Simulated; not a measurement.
**Li15Ta16O48 defect cell: relaxing the atoms and nudged elastic band**

The task, for Li15Ta16O48 defect cell: 3 runs in a chain (relaxing the atoms and nudged elastic band).

Computed with an electronic-structure code (DFT r2SCAN, scalar-relativistic, plane waves, PAW, unless a step's input says otherwise).

### 1 Starting point

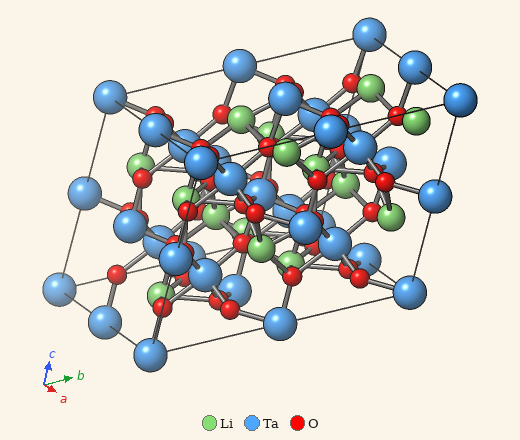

Start, viewed slightly off an axis; lithium green, tantalum blue, oxygen red. Atoms on the faces are drawn again on the opposite ones.

The input asks for a charge of -1 e on the cell.

As a file:

```cif
data_structure
_symmetry_space_group_name_H-M 'R3:H'
_symmetry_Int_Tables_number 146
_cell_length_a 10.3080
_cell_length_b 10.3080
_cell_length_c 27.5660
_cell_angle_alpha 90.000
_cell_angle_beta 90.000
_cell_angle_gamma 120.000
_cell_volume 2536.61
loop_
_atom_site_label
_atom_site_type_symbol
_atom_site_symmetry_multiplicity
_atom_site_Wyckoff_symbol
_atom_site_fract_x
_atom_site_fract_y
_atom_site_fract_z
_atom_site_occupancy
Li1 Li 9 b 0.83333 0.66667 0.30707 1
Li2 Li 9 b 0.00000 0.50000 0.14040 1
Li3 Li 3 a 0.33333 0.66667 0.30707 1
Li4 Li 3 a 0.33333 0.66667 0.05707 1
Li5 Li 9 b 0.16667 0.33333 0.22373 1
Li6 Li 9 b 0.33333 0.16667 0.05707 1
Li7 Li 3 a 0.66667 0.33333 0.22373 1
Ta1 Ta 3 a 0.00000 0.00000 0.00045 1
Ta2 Ta 9 b 0.83333 0.66667 0.16712 1
Ta3 Ta 9 b 0.00000 0.50000 0.00045 1
Ta4 Ta 3 a 0.33333 0.66667 0.16712 1
Ta5 Ta 3 a 0.00000 0.00000 0.25045 1
Ta6 Ta 9 b 0.16667 0.33333 0.08378 1
Ta7 Ta 9 b 0.00000 0.50000 0.25045 1
Ta8 Ta 3 a 0.66667 0.33333 0.08378 1
O1 O 9 b 0.85807 0.83835 0.20157 1
O2 O 9 b 0.02474 0.17169 0.03490 1
O3 O 9 b 0.02474 0.67168 0.03490 1
O4 O 9 b 0.85807 0.33835 0.20157 1
O5 O 9 b 0.52474 0.67169 0.03490 1
O6 O 9 b 0.35807 0.33835 0.20157 1
O7 O 9 b 0.35807 0.83835 0.20157 1
O8 O 9 b 0.52474 0.17168 0.03490 1
O9 O 9 b 0.82831 0.97527 0.28490 1
O10 O 9 b 0.99498 0.30860 0.11823 1
O11 O 9 b 0.99498 0.80860 0.11823 1
O12 O 9 b 0.82831 0.47526 0.28490 1
O13 O 9 b 0.49498 0.80860 0.11823 1
O14 O 9 b 0.32832 0.47526 0.28490 1
O15 O 9 b 0.32832 0.97526 0.28490 1
O16 O 9 b 0.49498 0.30860 0.11823 1
```

The structure rests on a cell from the Crystallography Open Database, changed: 1 atom is removed.

### 2 Relaxing the atoms: Li15Ta16O48 defect cell, no spin, charge -1

Contents of input.yaml:

```yaml
crystal:
  lattice:
    - [5.154, 2.9756632874, 9.1886666666]
    - [-5.154, 2.9756632874, 9.1886666666]
    - [0.0, -5.9513265748, 9.1886666666]
  atoms:
    - { symbol: Li, position: [0.1404, 0.1404, 0.6404] }
    - { symbol: Li, position: [0.1404, 0.6404, 0.1404] }
    - { symbol: Li, position: [0.1404, 0.6404, 0.6404] }
    - { symbol: Li, position: [0.6404, 0.1404, 0.1404] }
    - { symbol: Li, position: [0.6404, 0.1404, 0.6404] }
    - { symbol: Li, position: [0.6404, 0.6404, 0.1404] }
    - { symbol: Li, position: [0.6404, 0.6404, 0.6404] }
    - { symbol: Li, position: [0.3904, 0.3904, 0.3904] }
    - { symbol: Li, position: [0.3904, 0.3904, 0.8904] }
    - { symbol: Li, position: [0.3904, 0.8904, 0.3904] }
    - { symbol: Li, position: [0.3904, 0.8904, 0.8904] }
    - { symbol: Li, position: [0.8904, 0.3904, 0.3904] }
    - { symbol: Li, position: [0.8904, 0.3904, 0.8904] }
    - { symbol: Li, position: [0.8904, 0.8904, 0.3904] }
    - { symbol: Li, position: [0.8904, 0.8904, 0.8904] }
    - { symbol: Ta, position: [0.00045, 0.00045, 0.00045] }
    - { symbol: Ta, position: [0.00045, 0.00045, 0.50045] }
    - { symbol: Ta, position: [0.00045, 0.50045, 0.00045] }
    - { symbol: Ta, position: [0.00045, 0.50045, 0.50045] }
    - { symbol: Ta, position: [0.50045, 0.00045, 0.00045] }
    - { symbol: Ta, position: [0.50045, 0.00045, 0.50045] }
    - { symbol: Ta, position: [0.50045, 0.50045, 0.00045] }
    - { symbol: Ta, position: [0.50045, 0.50045, 0.50045] }
    - { symbol: Ta, position: [0.25045, 0.25045, 0.25045] }
    - { symbol: Ta, position: [0.25045, 0.25045, 0.75045] }
    - { symbol: Ta, position: [0.25045, 0.75045, 0.25045] }
    - { symbol: Ta, position: [0.25045, 0.75045, 0.75045] }
    - { symbol: Ta, position: [0.75045, 0.25045, 0.25045] }
    - { symbol: Ta, position: [0.75045, 0.25045, 0.75045] }
    - { symbol: Ta, position: [0.75045, 0.75045, 0.25045] }
    - { symbol: Ta, position: [0.75045, 0.75045, 0.75045] }
    - { symbol: O, position: [0.059635, 0.18185, 0.363215] }
    - { symbol: O, position: [0.059635, 0.18185, 0.863215] }
    - { symbol: O, position: [0.059635, 0.68185, 0.363215] }
    - { symbol: O, position: [0.059635, 0.68185, 0.863215] }
    - { symbol: O, position: [0.559635, 0.18185, 0.363215] }
    - { symbol: O, position: [0.559635, 0.18185, 0.863215] }
    - { symbol: O, position: [0.559635, 0.68185, 0.363215] }
    - { symbol: O, position: [0.559635, 0.68185, 0.863215] }
    - { symbol: O, position: [0.363215, 0.059635, 0.18185] }
    - { symbol: O, position: [0.363215, 0.059635, 0.68185] }
    - { symbol: O, position: [0.363215, 0.559635, 0.18185] }
    - { symbol: O, position: [0.363215, 0.559635, 0.68185] }
    - { symbol: O, position: [0.863215, 0.059635, 0.18185] }
    - { symbol: O, position: [0.863215, 0.059635, 0.68185] }
    - { symbol: O, position: [0.863215, 0.559635, 0.18185] }
    - { symbol: O, position: [0.863215, 0.559635, 0.68185] }
    - { symbol: O, position: [0.18185, 0.363215, 0.059635] }
    - { symbol: O, position: [0.18185, 0.363215, 0.559635] }
    - { symbol: O, position: [0.18185, 0.863215, 0.059635] }
    - { symbol: O, position: [0.18185, 0.863215, 0.559635] }
    - { symbol: O, position: [0.68185, 0.363215, 0.059635] }
    - { symbol: O, position: [0.68185, 0.363215, 0.559635] }
    - { symbol: O, position: [0.68185, 0.863215, 0.059635] }
    - { symbol: O, position: [0.68185, 0.863215, 0.559635] }
    - { symbol: O, position: [0.113215, 0.43185, 0.309635] }
    - { symbol: O, position: [0.113215, 0.43185, 0.809635] }
    - { symbol: O, position: [0.113215, 0.93185, 0.309635] }
    - { symbol: O, position: [0.113215, 0.93185, 0.809635] }
    - { symbol: O, position: [0.613215, 0.43185, 0.309635] }
    - { symbol: O, position: [0.613215, 0.43185, 0.809635] }
    - { symbol: O, position: [0.613215, 0.93185, 0.309635] }
    - { symbol: O, position: [0.613215, 0.93185, 0.809635] }
    - { symbol: O, position: [0.43185, 0.309635, 0.113215] }
    - { symbol: O, position: [0.43185, 0.309635, 0.613215] }
    - { symbol: O, position: [0.43185, 0.809635, 0.113215] }
    - { symbol: O, position: [0.43185, 0.809635, 0.613215] }
    - { symbol: O, position: [0.93185, 0.309635, 0.113215] }
    - { symbol: O, position: [0.93185, 0.309635, 0.613215] }
    - { symbol: O, position: [0.93185, 0.809635, 0.113215] }
    - { symbol: O, position: [0.93185, 0.809635, 0.613215] }
    - { symbol: O, position: [0.309635, 0.113215, 0.43185] }
    - { symbol: O, position: [0.309635, 0.113215, 0.93185] }
    - { symbol: O, position: [0.309635, 0.613215, 0.43185] }
    - { symbol: O, position: [0.309635, 0.613215, 0.93185] }
    - { symbol: O, position: [0.809635, 0.113215, 0.43185] }
    - { symbol: O, position: [0.809635, 0.113215, 0.93185] }
    - { symbol: O, position: [0.809635, 0.613215, 0.43185] }
    - { symbol: O, position: [0.809635, 0.613215, 0.93185] }
total_charge: -1
scf:
  occupations: { method: gaussian, width: 0.02 }
output:
  forces: true
  stress: false
  eigenvalues: true
hamiltonian:
  xc: r2scan
kpoints:
  mp_grid: { grid: [1, 1, 1] }
relax:
  f_tol: 0.02
  adjacent_minimum: "off"
```

The run is started by

```console
$ dft run input.yaml --threads 8 --pin off --max-ram 16384MiB --backend cpu --events-out ev --progress --plain --runs-dir out
```

What it wrote, cut to the lines that bear on the results:

```text
Warning: RAYON_NUM_THREADS=8 ignored (pool sized by the plan → 8); use --threads N
[...]
Pseudopotentials: kind: paw
Pseudopotential: Li, paw, valence charge 3, recommended cutoff 500 eV (meta_gga), Li.paw
Pseudopotential: Ta, paw, valence charge 13, recommended cutoff 500 eV (meta_gga), Ta.paw
Pseudopotential: O, paw, valence charge 6, recommended cutoff 500 eV (meta_gga), O.paw
Functional definition: r2SCAN
[...]
Crystal: 79 atoms, lattice volume = 845.536 Å³
Basis set: ecut = 500 eV, 21441 PW (Γ), exchange–correlation on 320×320×320 points (64 copies of the dense FFT grid, shifted against one another)
Bands: 350, of which v1, the nominal top of the filled ones, is band 271 counted from 1 (270 counted from 0)
[...]
    - { symbol: O, position: [0.9327645044063407, 0.8085156777365553, 0.11151553985620155] }
    - { symbol: O, position: [0.9313035456918142, 0.8087398021649723, 0.6135647710033639] }
    - { symbol: O, position: [0.3089727731815114, 0.11253812927822104, 0.4318681045213816] }
    - { symbol: O, position: [0.3185633780035707, 0.10791144867898378, 0.9238233375550213] }
    - { symbol: O, position: [0.3083584714962122, 0.6106798898325638, 0.4324604672379511] }
    - { symbol: O, position: [0.3081737556750117, 0.612862095271102, 0.9316122758165108] }
    - { symbol: O, position: [0.8085118175158094, 0.11309658985997006, 0.4316436938669374] }
    - { symbol: O, position: [0.8085156777365552, 0.11151553985620166, 0.9327645044063408] }
    - { symbol: O, position: [0.8085348353692584, 0.6112847081363935, 0.43106262467967293] }
    - { symbol: O, position: [0.8087398021649722, 0.613564771003364, 0.9313035456918142] }
```

It took 80 s on 8 threads of Intel Xeon Platinum 8488C (Sapphire Rapids), shared host; peak memory 3 GiB.

Step by step:

| step | E - E(step 1) (eV/cell) | largest force component (eV/Å) |
| --- | --- | --- |
| 1 | 0.0000 | 2.0284 |
| 2 | -0.4541 | 0.4610 |
| 3 | -0.5181 | 0.3248 |
| 4 | -0.5525 | 0.1784 |
| 5 | -0.5735 | 0.1020 |
| 6 | -0.5791 | 0.0317 |
| 7 | -0.5794 | 0.0294 |
| 8 | -0.5796 | 0.0096 |

Step 1 is the start.

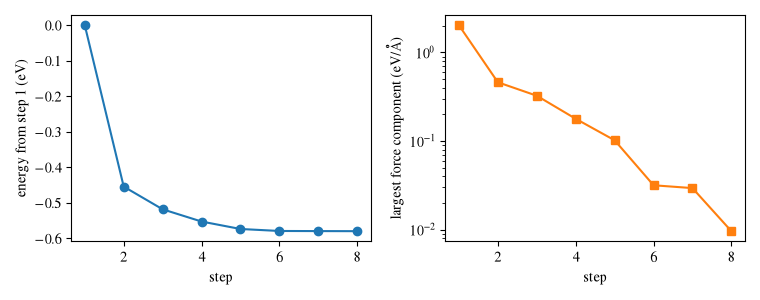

Energy and largest force along the relaxation.

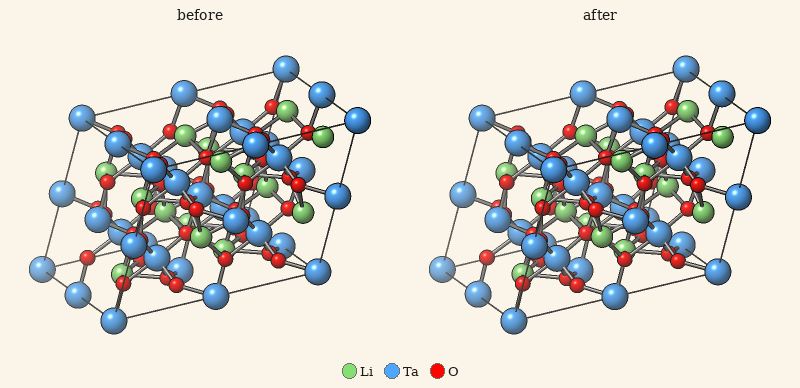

Before and after, at one scale.

### 3 Relaxing the atoms

Against the reference cell of the series, 1 atom is removed; 1 atom is set at new places.

Changes to input.yaml since step 2:

```diff
@@ -14,3 +14,3 @@
     - { symbol: Li, position: [0.3904, 0.3904, 0.3904] }
-    - { symbol: Li, position: [0.3904, 0.3904, 0.8904] }
+    - { symbol: Li, position: [0.1404, 0.1404, 1.1404] }
     - { symbol: Li, position: [0.3904, 0.8904, 0.3904] }
```

The run is started by

```console
$ dft run input.yaml --threads 8 --pin off --max-ram 16384MiB --backend cpu --events-out ev --progress --plain --runs-dir out
```

What it wrote, cut to the lines that bear on the results:

```text
Warning: RAYON_NUM_THREADS=8 ignored (pool sized by the plan → 8); use --threads N
[...]
[... 5 set-up lines as earlier in the session ...]
[...]
Crystal: 79 atoms, lattice volume = 845.536 Å³
[...]
    - { symbol: O, position: [0.30807087670100397, 0.6108703487014722, 0.43171444121706926] }
    - { symbol: O, position: [0.3053651296951469, 0.6176196352511597, 0.9369629941887521] }
    - { symbol: O, position: [0.8077668349159812, 0.1116944769640747, 0.43206716655952687] }
    - { symbol: O, position: [0.8077051925353789, 0.11368978974586774, 0.9317794606275271] }
    - { symbol: O, position: [0.8085591949140322, 0.6119132043984368, 0.43168984476868283] }
    - { symbol: O, position: [0.8079779846633495, 0.6116337597218018, 0.9324863285558225] }
```

Run time: 84 s. Hardware: 8 threads of Intel Xeon Platinum 8488C (Sapphire Rapids), shared host; peak memory 3 GiB.

The steps of the relaxation:

```
step  energy from step 1 (eV/cell)  largest force component (eV/Å)
   1                        0.0000                          2.0284
   2                       -0.4541                          0.4610
   3                       -0.5181                          0.3248
   4                       -0.5525                          0.1784
   5                       -0.5735                          0.1020
   6                       -0.5791                          0.0317
   7                       -0.5794                          0.0294
   8                       -0.5796                          0.0096
```

Step 1 is the start.

[end of part 1 of 2]
